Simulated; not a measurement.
**Pt: optical-spectrum calculation**

System: Pt (P6₃/mmc, 2 atoms in the cell).
Method: DFT PBEsol, scalar-relativistic, plane waves, PAW, no spin polarisation.

The structure derives from a Materials Project entry. It belongs to a series of runs on one base structure; here: independent-particle dielectric function. Figures and captions count atoms from 1; the log counts them from 0 in places.

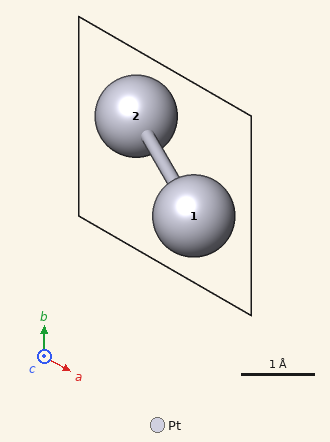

The structure (ball-and-stick view of the cell of the calculation, along the c axis; atoms are numbered from 1 in the order of the input). Near neighbours in the crystal (not all of them lie inside the picture): Pt has 12 Pt at 2.74 to 2.82 Å.

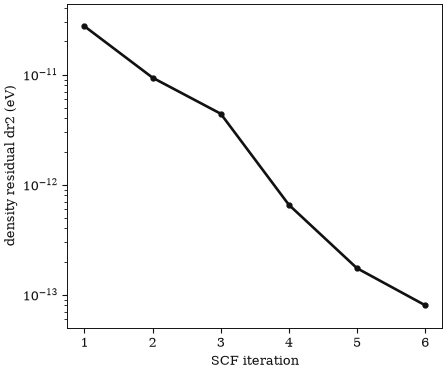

Convergence of the self-consistent field: density residual dr2 against the SCF iteration. The residual falls at every step.

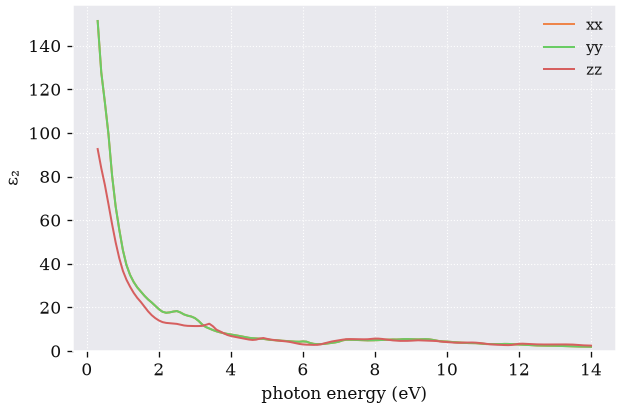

Imaginary part of the dielectric function from interband transitions of independent particles. Its largest value, about 130 on average over the axes, is at 0.3 eV.

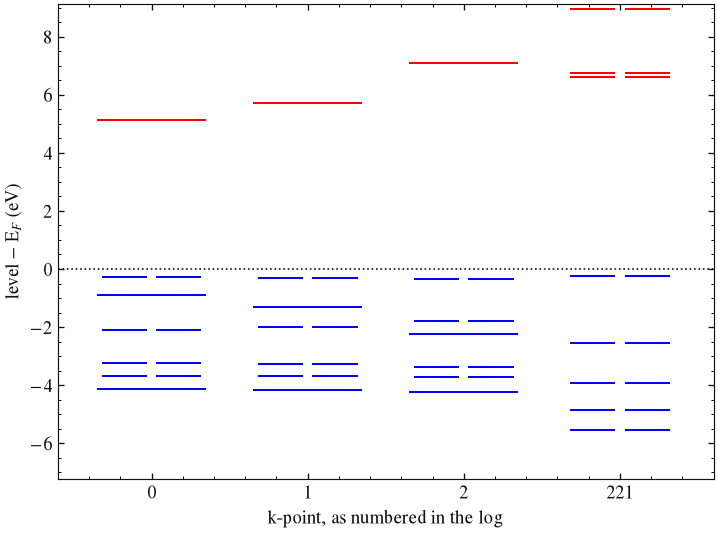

Kohn–Sham levels near the Fermi level (dotted) at the few k-points that the log prints; levels within 0.02 eV of each other stand side by side. The system is metallic on the full mesh.

The input and output of the run follow.

Input
```yaml
crystal:
  lattice:
    - [2.7387219961, 0.0, 0.0]
    - [-1.369360998, 2.3718028225, 0.0]
    - [0.0, 0.0, 4.6709228245]
  atoms:
    - { symbol: Pt, position: [0.6666666667, 0.3333333333, 0.75] }
    - { symbol: Pt, position: [0.3333333333, 0.6666666667, 0.25] }
basis:
  ecutwfc: 420
kpoints:
  mp_grid: { grid: [18, 18, 10] }
hamiltonian:
  xc: pbesol
scf:
  occupations: { method: fermi_dirac, width: 0.15 }
  n_extra_bands: 12
output:
  eigenvalues: true
  optics: { e_range: [0, 14], sigma: 0.1, nscf_kmesh: { grid: [30, 30, 16] } }
checkpoint:
  read: start.run
  write: ck
  compress: false
  write_wavefunctions: false
  write_every: 100000
```

Command:
```bash
dft run input.yaml --threads 1 --pin off --max-ram 3072MiB --backend cpu --events-out ev --progress --plain --runs-dir out
```

The program's output
```
Warning: checkpoint.read: basis.xc_grid differs: saved 2, current 1 (points along each axis for each point of the dense box; where the key is left out runs that use forces, runs that use the stress, dielectric runs by a finite field, finite-displacement phonons, runs of phonons.displacement_patterns under a GGA or a meta-GGA, phonons by method: dfpt, dielectric runs by the response, runs on support functions, runs on PAW files under a meta-GGA or a hybrid on one, runs at kind: all_electron or under a hybrid on a GGA, runs under a text's formulas of a gradient, and runs on PAW files that evaluate rPW86 or Becke's exchange or LYP's correlation can take a finer level, which can go by the root key accuracy; a number is taken as typed: the saved number, typed, holds this deck to the state's level, where the deck is accepted there); the SCF iterates at this deck's level from the saved density; a trajectory continued from that state goes on on another energy surface; basis.xc_grid: 2, typed and accepted, keeps it on the saved one
scf.n_extra_bands = 12 over 18 filled bands (N_el = 36.0): the run solves 30 bands
Engine: dft, x86_64-unknown-linux-gnu
Pseudopotentials: kind: paw
Pseudopotential: Pt, paw, valence charge 18, recommended cutoff 420 eV (normal), Pt.paw
Functional definition: PBEsol
  exchange = pbesol_x
  correlation = pbesol_c
Crystal: 2 atoms, lattice volume = 30.341 Å³
Basis set: ecut = 420 eV, 597 PW (Γ)
Bands: 30, of which v1, the nominal top of the filled ones, is band 18 counted from 1 (17 counted from 0)
Symmetry: 24 space group operations
Space group: P63/mmc (ITA 194), of the structure as read, at distance tolerance 3.1e-5 Å
k-points: 222 of 3240
Non-local potential: Pt, projectors of the file, l = 0: 3, l = 1: 2, l = 2: 2, l = 3: 1
PAW form: soft (Blöchl's): semilocal exchange-correlation on the pseudo side does not see the compensation charge
PAW frozen core: Pt, regenerated for the run's functional, and the local potential with it (the file was generated under x = pbe(κ = 0.804, μ = 0.2195149727645171), c = pbe(β = 0.06672455060314922))
PAW one-centre angular grid: Pt, 590 points (default); XC on 64 Gauss nodes
Initial density: read from a saved state, or passed on in memory by an earlier SCF of this step, an earlier step, the calling program or the single point that the run made first
Initial wavefunctions: pseudopotential atomic-orbital guess
Functional: x = pbesol(κ = 0.804, μ = 0.12345679012345678), c = pbesol(β = 0.046)
iter 1 solved again at ethr=3.52e-9 eV; its pass at ethr=3.10e-3 eV (dr2=1.27e-6 eV) is discarded
SCF iter   1: F=—  HF=-24767.638361 eV  |F-HF|=—  |Δ(HF+E_count)|=         —  Δρ=3.07e-7  dr2=2.75e-11  ethr=3.52e-9  ⟨swp⟩=3.4  Hψ=44455  notcnv=0
preconditioner: auto → Kerker (q_TF=auto, 2.807 Å⁻¹)  [metal: Δε(μ)=0.007 eV  Ē_g=18.110 eV  σ=0.150 eV  W_gap=0.01  n_scr=10 (ndim 8)  ℏωp=30.1 eV  f_vac=0.000  D(μ)=3.27/eV (n_scr^D=36)]
iter 2 did not close the SCF: its close was put off for the readings that it lacked (scf_convergence_deferred on its scf_iter line)
SCF iter   2: F=-24767.638362 eV  HF=-24767.638362 eV  |F-HF|=3.64e-12  |Δ(HF+E_count)|=   1.49e-7  Δρ=1.81e-7  dr2=9.37e-12  ethr=1.00e-12  ⟨swp⟩=2.3  Hψ=10651  notcnv=0
iter 3 did not close the SCF: its close was put off for the readings that it lacked (scf_convergence_deferred on its scf_iter line)
SCF iter   3: F=-24767.638362 eV  HF=-24767.638362 eV  |F-HF|=0.00e0  |Δ(HF+E_count)|=  1.46e-11  Δρ=1.24e-7  dr2=4.41e-12  ethr=1.00e-12  ⟨swp⟩=1.0  Hψ=6660  notcnv=0
iter 4 did not close the SCF: its close was put off for the readings that it lacked (scf_convergence_deferred on its scf_iter line)
SCF iter   4: F=-24767.638362 eV  HF=-24767.638362 eV  |F-HF|=7.28e-12  |Δ(HF+E_count)|=  7.28e-12  Δρ=4.72e-8  dr2=6.56e-13  ethr=1.00e-12  ⟨swp⟩=1.0  Hψ=6660  notcnv=0
iter 5 did not close the SCF: its close was put off for the readings that it lacked (scf_convergence_deferred on its scf_iter line)
SCF iter   5: F=-24767.638362 eV  HF=-24767.638362 eV  |F-HF|=3.64e-12  |Δ(HF+E_count)|=  1.09e-11  Δρ=2.37e-8  dr2=1.74e-13  ethr=1.00e-12  ⟨swp⟩=1.0  Hψ=6660  notcnv=0
SCF iter   6: F=-24767.638362 eV  HF=-24767.638362 eV  |F-HF|=0.00e0  |Δ(HF+E_count)|=  3.64e-12  Δρ=1.61e-8  dr2=8.02e-14  ethr=1.00e-12  ⟨swp⟩=1.0  Hψ=14226  notcnv=0
SCF 1 converged in 6 iterations: F = -24767.638362 eV  dr2 = 8.02e-14
  greatest PAW one-centre occupation: 1.000 electrons in one spin orbital (limit 2), on the Pt atom at site 1 (counted from 0), in its partial waves of l = 0
NSCF: frozen V_eff on 819 k-points
Optics k sum: 0 of 819 k-points
Optics k sum: 41 of 819 k-points
Optics k sum: 82 of 819 k-points
Optics k sum: 123 of 819 k-points
Optics k sum: 164 of 819 k-points
Optics k sum: 205 of 819 k-points
Optics k sum: 246 of 819 k-points
Optics k sum: 287 of 819 k-points
Optics k sum: 328 of 819 k-points
Optics k sum: 369 of 819 k-points
Optics k sum: 410 of 819 k-points
Optics k sum: 451 of 819 k-points
Optics k sum: 492 of 819 k-points
Optics k sum: 533 of 819 k-points
Optics k sum: 574 of 819 k-points
Optics k sum: 615 of 819 k-points
Optics k sum: 656 of 819 k-points
Optics k sum: 697 of 819 k-points
Optics k sum: 738 of 819 k-points
Optics k sum: 779 of 819 k-points
Optics k sum: 819 of 819 k-points
Optics k sum: 0 of 819 k-points
Optics k sum: 41 of 819 k-points
Optics k sum: 82 of 819 k-points
Optics k sum: 123 of 819 k-points
Optics k sum: 164 of 819 k-points
Optics k sum: 205 of 819 k-points
Optics k sum: 246 of 819 k-points
Optics k sum: 287 of 819 k-points
Optics k sum: 328 of 819 k-points
Optics k sum: 369 of 819 k-points
Optics k sum: 410 of 819 k-points
Optics k sum: 451 of 819 k-points
Optics k sum: 492 of 819 k-points
Optics k sum: 533 of 819 k-points
Optics k sum: 574 of 819 k-points
Optics k sum: 615 of 819 k-points
Optics k sum: 656 of 819 k-points
Optics k sum: 697 of 819 k-points
Optics k sum: 738 of 819 k-points
Optics k sum: 779 of 819 k-points
Optics k sum: 819 of 819 k-points
SCF converged after 6 iterations
Free energy (F): -24767.638362 eV
Harris-Foulkes:  -24767.638362 eV  (|F-HF|=0.00e0)
Internal energy: -24767.406775 eV  (E = F + TS)
E sigma→0 (E₀):  -24767.522568 eV
Entropy (-TS):   -0.231587 eV (-115.793 meV/atom)
Fermi energy:    23.048687 eV
--- Per-component energies (eV) ---
  E_band       = -268.711186
  E_kinetic    = 1275.901436
  E_local      = -2945.769920  (includes V_loc(G=0)·N_el)
  E_nonlocal   = 406.114916
  E_hartree    = 1090.955212
  E_xc         = -520.716413
  E_vxc        = -604.870099  (∫ρ·V_xc dr)
  E_paw        = -18632.694241  (= ΣΔE_a)
  E_vpaw       = -581.998338  (= ΣTr[D̂ρ^β])
  E_aug_tail   = 0.000377  (compensation charges beyond the density's cutoff)
  E_ewald      = -5441.772105
  E_core_change = 0.573962  (= ΣΔE_core)
  E_smearing   = -0.231587  (= −TS)
  E_closure    = 0.000000  (closes the sum)
  Σ components = -24767.638362   (vs F -24767.638362, Δ=0.00e0)
--- Band table (eV; the first three rows and the last of 222) ---
  k-point 0: bands = ["-75.4752", "-75.4494", "-29.7971", "-29.4994", "-29.4994", "-29.4474", "-29.4474", "-29.3889", "12.8039", "15.5782", "18.9184", "19.3760", "19.3760", "19.8009", "19.8009", "20.9585", "20.9585", "22.1586", "22.7692", "22.7692", "28.1625", "37.8977", "38.8859", "40.2578", "44.1312", "44.1312", "45.3375", "45.3375", "46.7162", "47.9179"]
  k-point 1: bands = ["-75.4746", "-75.4500", "-29.7873", "-29.4981", "-29.4981", "-29.4487", "-29.4487", "-29.3991", "12.8966", "15.5705", "18.8903", "19.3565", "19.3565", "19.7695", "19.7695", "21.0363", "21.0363", "21.7357", "22.7532", "22.7532", "28.7480", "37.6103", "39.2605", "40.0413", "43.6324", "43.6324", "46.0992", "46.0992", "47.1108", "47.2748"]
  k-point 2: bands = ["-75.4727", "-75.4518", "-29.7589", "-29.4944", "-29.4944", "-29.4524", "-29.4524", "-29.4287", "13.1674", "15.5303", "18.8171", "19.3172", "19.3172", "19.6850", "19.6850", "20.8227", "21.2444", "21.2444", "22.6969", "22.6969", "30.1566", "37.2175", "39.5320", "39.7660", "43.0695", "43.0695", "46.1052", "46.1052", "47.4388", "47.4388"]
  k-point 221: bands = ["-75.4323", "-75.4323", "-29.8085", "-29.8085", "-29.7641", "-29.7641", "-29.4898", "-29.4898", "17.5210", "17.5210", "18.1886", "18.1886", "19.1277", "19.1277", "20.4890", "20.4890", "22.8245", "22.8245", "29.6625", "29.6625", "29.7836", "29.7836", "31.9959", "31.9959", "40.9572", "40.9572", "42.4936", "42.4936", "45.8661", "45.8661"]
```

Summary

| quantity | value |
| --- | --- |
| outcome | converged |
| space group (tolerance 0.01 Å) | P6₃/mmc (194) |
| electrons treated | 36 |
| free energy | −24767.6384 eV |
| Fermi energy | 23.049 eV |
| gap on the k-point mesh | none (metallic) |
| hardware | 1 thread of Intel Xeon (Sapphire Rapids), 32 GiB of memory available, shared host |
| wall time | 4.1 min |
| peak memory | 2.2 GiB |

Results for this metal are sensitive to the k-point mesh. Warnings of the run: the optical spectrum is taken on partly filled bands. Spin–orbit coupling is left out, which matters for Pt.
